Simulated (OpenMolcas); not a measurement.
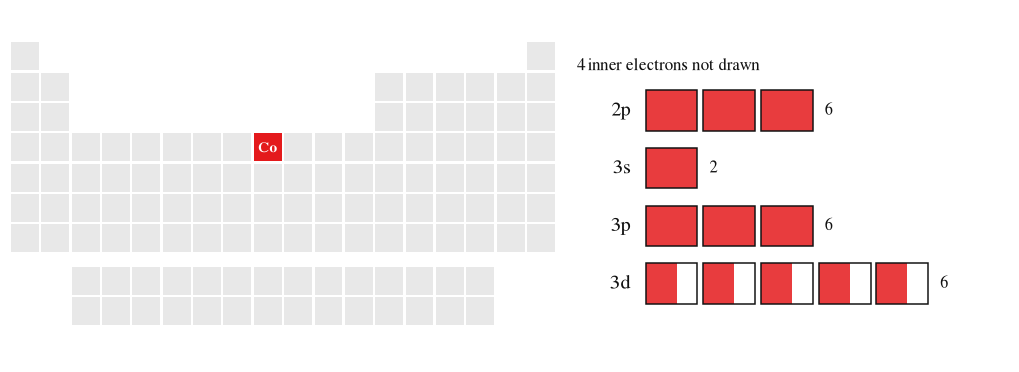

Fig. 1: Left, the place of cobalt in the periodic table; right, the outer shells of the leading configuration of the lowest level: a box for each of the 2l + 1 orbitals, shaded by the share of the shell that is filled, with the electron count at the right.

# Run report: Co³⁺, multiconfigurational calculation (part 1 of 2)

System: Co³⁺, among 6 point charges of −2 e at 1.74 Å, tetragonal octahedron (D4h), axial distortion 1.14, whose field is part of the energies.
Method: state-averaged CASSCF, active space 6 electrons in the shell 3d, basis ANO-RCC-VDZP, DKH2 scalar Hamiltonian, spin-orbit coupling by RASSI with atomic mean-field integrals (OpenMolcas).

**Output (extracts)**
```
--- SEWARD ---
Basis set label: CO.ANO-RCC...5S4P2D1F.

      Electronic valence basis set:
      ------------------
      Associated Effective Charge  27.000000 au
      Associated Actual Charge     27.000000 au
      Nuclear Model: Point charge

      Shell  nPrim  nBasis  Cartesian Spherical Contaminant
         s      21       5        X
         p      15       4        X
         d      10       2                 X
         f       6       1                 X
                  Relativistic Douglas-Kroll-Hess integrals:
                    - DKH order of Hamiltonian: 2
                    - DKH order of Properties : 0
                  Atomic mean-field integrals
--- RASSCF ---
Wave function specifications:
      -----------------------------

      Number of closed shell electrons          18
      Number of electrons in active shells       6
      Max number of holes in RAS1 space          0
      Max nr of electrons in RAS3 space          0
      Number of inactive orbitals                9
      Number of active orbitals                  5
      Number of secondary orbitals              20
      Spin quantum number                      2.0
      State symmetry                             1
Orbital specifications:
      -----------------------

      Symmetry species                           1   2
                                                ag  au
      Frozen orbitals                            0   0
      Inactive orbitals                          3   6
      Active orbitals                            5   0
      RAS1 orbitals                              0   0
      RAS2 orbitals                              5   0
      RAS3 orbitals                              0   0
      Secondary orbitals                         7  13
      Deleted orbitals                           0   0
      Number of basis functions                 15  19
      Number of CSFs                             5
      Number of root(s) required                 5
      Iter CI   SX   CI       RASSCF       Energy    max ROT     max BLB   max BLB  Level Ln srch  Step   QN
          iter iter root      energy       change     param      element    value   shift minimum  type update
 Nr of preliminary CI iterations:   1
      Total energies have been shifted. Add                -1000.00 au
        1   1    6    0  -400.03021025    0.00E+00  -1.87E-01*   8  15 1  5.30E-01*  0.00   0.00    SX    NO
        2   1    6    0  -400.29372787   -2.64E-01*  8.55E-02    6  12 2  3.56E-01*  0.00   0.00    SX    NO
        3   1    6    0  -400.32364247   -2.99E-02* -6.39E-02    5  11 2 -1.77E-01*  0.00   0.00    SX    NO
        4   1    6    0  -400.33918035   -1.55E-02*  4.55E-02    6  12 2  1.37E-01*  0.00   0.00    SX    NO
        5   1    6    0  -400.34497097   -5.79E-03* -1.80E-02    5  11 2 -9.79E-02*  0.00   0.57    LS   YES
        6   1    5    0  -400.35296024   -7.99E-03* -2.05E-03    4  11 1  5.95E-03*  0.00   1.09    QN   YES
        7   1    4    0  -400.35301808   -5.78E-05* -5.36E-05    6  12 2  7.18E-04*  0.00   0.99    QN   YES
        8   1    4    0  -400.35301825   -1.75E-07*  7.97E-06    6  12 2  8.80E-05   0.00   1.15    QN   YES
        9   1    2    0  -400.35301825   -3.21E-09   2.57E-07    4  10 2 -5.66E-07   0.00   1.00    QN   YES
      Convergence after  9 iterations
       10   1    2    0  -400.35301825    9.09E-13   2.57E-07    4  10 2 -1.05E-07   0.00   1.00    QN   YES
      Natural orbitals and occupation numbers for root  1
      sym 1:   1.000000   1.000000   1.000000   2.000000   1.000000
      Natural orbitals and occupation numbers for root  2
      sym 1:   1.000000   2.000000   1.000000   1.000000   1.000000
      Natural orbitals and occupation numbers for root  3
      sym 1:   2.000000   1.000000   1.000000   1.000000   1.000000
::    RASSCF root number  1 Total energy:  -1400.36908252
::    RASSCF root number  2 Total energy:  -1400.36908252
::    RASSCF root number  3 Total energy:  -1400.35405334
::    RASSCF root number  4 Total energy:  -1400.35025078
::    RASSCF root number  5 Total energy:  -1400.32262211
--- RASSCF ---
Wave function specifications:
      -----------------------------

      Number of closed shell electrons          18
      Number of electrons in active shells       6
      Max number of holes in RAS1 space          0
      Max nr of electrons in RAS3 space          0
      Number of inactive orbitals                9
      Number of active orbitals                  5
      Number of secondary orbitals              20
      Spin quantum number                      1.0
      State symmetry                             1
Orbital specifications:
      -----------------------

      Symmetry species                           1   2
                                                ag  au
      Frozen orbitals                            0   0
      Inactive orbitals                          3   6
      Active orbitals                            5   0
      RAS1 orbitals                              0   0
      RAS2 orbitals                              5   0
      RAS3 orbitals                              0   0
      Secondary orbitals                         7  13
      Deleted orbitals                           0   0
      Number of basis functions                 15  19
      Number of CSFs                            45
      Number of root(s) required                45
      Iter CI   SX   CI       RASSCF       Energy    max ROT     max BLB   max BLB  Level Ln srch  Step   QN
          iter iter root      energy       change     param      element    value   shift minimum  type update
 Nr of preliminary CI iterations:   1
      Total energies have been shifted. Add                -1000.00 au
        1   1    4    0  -400.17427221    0.00E+00   1.10E-02    8  15 1 -2.20E-02*  0.00   0.00    SX    NO
        2   1    5    0  -400.17479940   -5.27E-04* -6.18E-03    4  12 2 -2.24E-02*  0.00   0.00    SX    NO
        3   1    5    0  -400.17493103   -1.32E-04* -5.02E-03    6  10 2  1.39E-02*  0.00   0.00    SX    NO
        4   1    5    0  -400.17500146   -7.04E-05*  3.78E-03    4  12 2 -1.10E-02*  0.00   0.00    SX    NO
        5   1    5    0  -400.17504312   -4.17E-05* -1.62E-03    4  12 2  8.34E-03*  0.00   0.57    LS   YES
        6   1    4    0  -400.17509976   -5.66E-05* -1.42E-05    7  14 1 -4.33E-05   0.00   1.01    QN   YES
        7   1    3    0  -400.17509977   -3.29E-09   4.58E-07    4  12 2 -3.06E-06   0.00   1.02    QN   YES
      Convergence after  7 iterations
        8   1    3    0  -400.17509977   -7.28E-12   4.58E-07    4  12 2 -5.31E-07   0.00   1.02    QN   YES
      Natural orbitals and occupation numbers for root  1
      sym 1:   1.850086   0.967971   1.121617   1.847078   0.213248
      Natural orbitals and occupation numbers for root  2
      sym 1:   1.847078   0.967971   1.121617   1.850086   0.213248
      Natural orbitals and occupation numbers for root  3
      sym 1:   1.853391   0.198103   1.073760   1.853391   1.021356
::    RASSCF root number  1 Total energy:  -1400.26417975
::    RASSCF root number  2 Total energy:  -1400.26417975
::    RASSCF root number  3 Total energy:  -1400.25646838
::    RASSCF root number  4 Total energy:  -1400.25582264
::    RASSCF root number  5 Total energy:  -1400.24862284
::    RASSCF root number  6 Total energy:  -1400.24862284
::    RASSCF root number  7 Total energy:  -1400.24691283
::    RASSCF root number  8 Total energy:  -1400.24425326
::    RASSCF root number  9 Total energy:  -1400.24425326
::    RASSCF root number 10 Total energy:  -1400.23774423
::    RASSCF root number 11 Total energy:  -1400.23250554
::    RASSCF root number 12 Total energy:  -1400.22948092
::    RASSCF root number 13 Total energy:  -1400.22948092
::    RASSCF root number 14 Total energy:  -1400.22599774
::    RASSCF root number 15 Total energy:  -1400.22563103
::    RASSCF root number 16 Total energy:  -1400.21780183
::    RASSCF root number 17 Total energy:  -1400.21780183
::    RASSCF root number 18 Total energy:  -1400.21724542
::    RASSCF root number 19 Total energy:  -1400.21701131
::    RASSCF root number 20 Total energy:  -1400.21701131
::    RASSCF root number 21 Total energy:  -1400.21009766
::    RASSCF root number 22 Total energy:  -1400.21009766
::    RASSCF root number 23 Total energy:  -1400.20992702
::    RASSCF root number 24 Total energy:  -1400.20601128
::    RASSCF root number 25 Total energy:  -1400.20207938
::    RASSCF root number 26 Total energy:  -1400.19397924
::    RASSCF root number 27 Total energy:  -1400.19372369
::    RASSCF root number 28 Total energy:  -1400.18878274
::    RASSCF root number 29 Total energy:  -1400.18419976
::    RASSCF root number 30 Total energy:  -1400.18419976
--- RASSCF ---
Wave function specifications:
      -----------------------------

      Number of closed shell electrons          18
      Number of electrons in active shells       6
      Max number of holes in RAS1 space          0
      Max nr of electrons in RAS3 space          0
      Number of inactive orbitals                9
      Number of active orbitals                  5
      Number of secondary orbitals              20
      Spin quantum number                      0.0
      State symmetry                             1
Orbital specifications:
      -----------------------

      Symmetry species                           1   2
                                                ag  au
      Frozen orbitals                            0   0
      Inactive orbitals                          3   6
      Active orbitals                            5   0
      RAS1 orbitals                              0   0
      RAS2 orbitals                              5   0
      RAS3 orbitals                              0   0
      Secondary orbitals                         7  13
      Deleted orbitals                           0   0
      Number of basis functions                 15  19
      Number of CSFs                            50
      Number of root(s) required                50
      Iter CI   SX   CI       RASSCF       Energy    max ROT     max BLB   max BLB  Level Ln srch  Step   QN
          iter iter root      energy       change     param      element    value   shift minimum  type update
 Nr of preliminary CI iterations:   1
      Total energies have been shifted. Add                -1000.00 au
        1   1    4    0  -400.08655353    0.00E+00  -5.33E-03    7  14 1 -9.93E-03*  0.00   0.00    SX    NO
        2   1    5    0  -400.08668439   -1.31E-04*  3.04E-03    4  12 2 -1.12E-02*  0.00   0.00    SX    NO
        3   1    5    0  -400.08671676   -3.24E-05*  2.47E-03    4  12 2  6.99E-03*  0.00   0.00    SX    NO
        4   1    5    0  -400.08673446   -1.77E-05* -1.87E-03    4  12 2 -5.56E-03*  0.00   0.00    SX    NO
        5   1    5    0  -400.08674489   -1.04E-05*  8.05E-04    4  12 2  4.22E-03*  0.00   0.57    LS   YES
        6   1    3    0  -400.08675940   -1.45E-05*  4.56E-06    7  14 1 -1.28E-05   0.00   1.00    QN   YES
        7   1    2    0  -400.08675940   -3.40E-10   2.90E-07    4  12 2 -2.18E-06   0.00   1.06    QN   YES
      Convergence after  7 iterations
        8   1    2    0  -400.08675940   -1.82E-12   2.90E-07    4  12 2 -1.80E-07   0.00   1.06    QN   YES
      Natural orbitals and occupation numbers for root  1
      sym 1:   1.903281   0.164834   0.105009   1.913438   1.913438
      Natural orbitals and occupation numbers for root  2
      sym 1:   1.890623   1.002233   0.131222   1.941672   1.034250
      Natural orbitals and occupation numbers for root  3
      sym 1:   1.890623   0.131222   1.034250   1.941672   1.002233
::    RASSCF root number  1 Total energy:  -1400.22149305
::    RASSCF root number  2 Total energy:  -1400.20858184
::    RASSCF root number  3 Total energy:  -1400.20858184
::    RASSCF root number  4 Total energy:  -1400.20357896
::    RASSCF root number  5 Total energy:  -1400.19199475
::    RASSCF root number  6 Total energy:  -1400.19199475
::    RASSCF root number  7 Total energy:  -1400.19109327
::    RASSCF root number  8 Total energy:  -1400.18989612
::    RASSCF root number  9 Total energy:  -1400.18354910
::    RASSCF root number 10 Total energy:  -1400.17826293
::    RASSCF root number 11 Total energy:  -1400.17549671
::    RASSCF root number 12 Total energy:  -1400.17549671
::    RASSCF root number 13 Total energy:  -1400.17540714
::    RASSCF root number 14 Total energy:  -1400.17311987
::    RASSCF root number 15 Total energy:  -1400.16483746
::    RASSCF root number 16 Total energy:  -1400.16223677
::    RASSCF root number 17 Total energy:  -1400.16223677
::    RASSCF root number 18 Total energy:  -1400.15759751
::    RASSCF root number 19 Total energy:  -1400.15546603
::    RASSCF root number 20 Total energy:  -1400.15336087
::    RASSCF root number 21 Total energy:  -1400.15131777
::    RASSCF root number 22 Total energy:  -1400.15131777
::    RASSCF root number 23 Total energy:  -1400.14363401
::    RASSCF root number 24 Total energy:  -1400.13231451
::    RASSCF root number 25 Total energy:  -1400.12872848
::    RASSCF root number 26 Total energy:  -1400.12872848
::    RASSCF root number 27 Total energy:  -1400.11910406
::    RASSCF root number 28 Total energy:  -1400.10283590
::    RASSCF root number 29 Total energy:  -1400.09799481
::    RASSCF root number 30 Total energy:  -1400.09799481
```

(Continued in part 2.) Outcome of the run: converged.

Time and hardware: the OpenMolcas run behind this took 27 s of wall time on one thread of Arm Neoverse V1. Launch command: `OMP_NUM_THREADS=1 MOLCAS_MEM=1689 MOLCAS_PROJECT=a pymolcas a.inp > a.log`. The host was shared with other jobs, which can slow a run.
